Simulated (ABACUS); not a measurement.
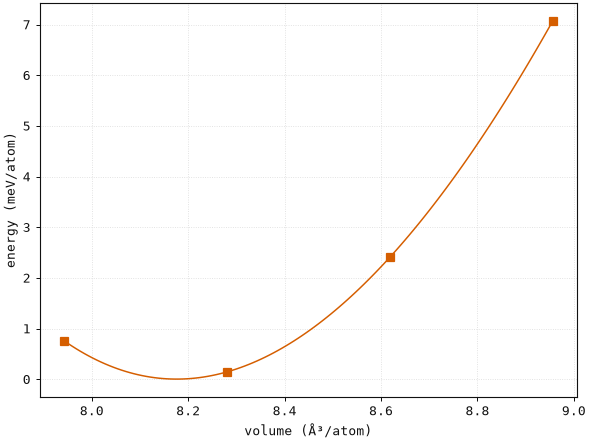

Plotted: energy against volume.

Method: DFT in plane waves or numerical atomic orbitals with pseudopotentials, no spin polarisation; energies at scaled volumes of the given cell, shape and fractions fixed, counted from the fit's minimum, third-order Birch-Murnaghan fit (ABACUS 3.10.1). Level: BLYP.

For which of these solids was it computed?
A. BN, F-43m (No. 216)
B. Ta, Im-3m (No. 229)
C. LiH, Fm-3m (No. 225)

C, LiH: energy from 0.14 meV/atom to 7.07 meV/atom, V0 8.176 Å³/atom, B0 34.8 GPa. The others give: Ta, energy from 2 meV/atom to 132 meV/atom, V0 18.82 Å³/atom, B0 183 GPa; BN, energy from 0.01 meV/atom to 44.96 meV/atom, V0 6.071 Å³/atom, B0 349 GPa.

For BN, limits of the calculation: home made orbitals.

For Ta, limits of the calculation: home made orbitals.

Run times: 13 of the runs behind this (BLYP equation of state) needed 2.1 to 14 s of wall time each (median 3.4 s), on 4 MPI ranks of various AMD EPYC and Intel Xeon processors. The hosts were shared, so the times are rough.
